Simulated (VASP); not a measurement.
# The crystal structure of WSe₂

WSe₂ (space group P6₃/mmc, No. 194); a = 3.317 Å and c = 14.751 Å. This is the relaxed structure, by PBE in VASP.

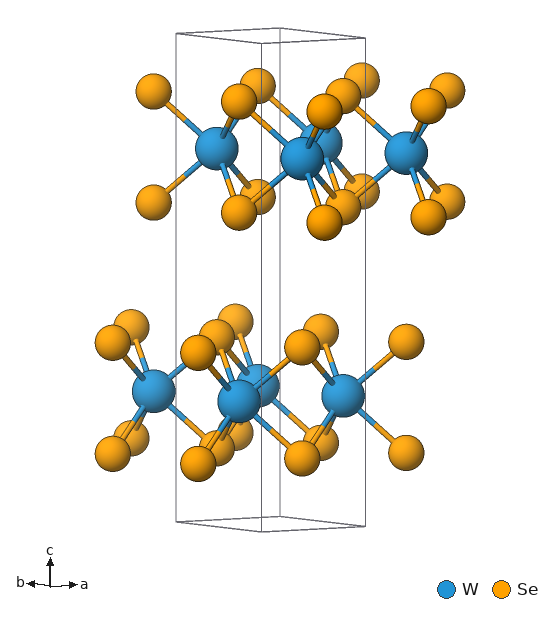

The frame is the conventional cell. Atoms beyond the cell are drawn where they complete the neighbours of those inside.

Around each W lie six Se, at the corners of a trigonal prism, 2.55 Å away. The WSe₆ trigonal prisms share edges with one another. Each Se is bound to three W. The bonds drawn link the atoms into layers; none run from one layer to the next.

With 2 formula units in a cell of 140.5 Å³ the density is 8.08 g/cm³.

Cost of the run (VASP, cell relaxation, PBE, WSe2, 6 atoms, k-mesh 9×9×2, cutoff 450 eV): 5 min of wall time on 8 MPI ranks of AMD EPYC 7R43 (Zen 3), shared host.
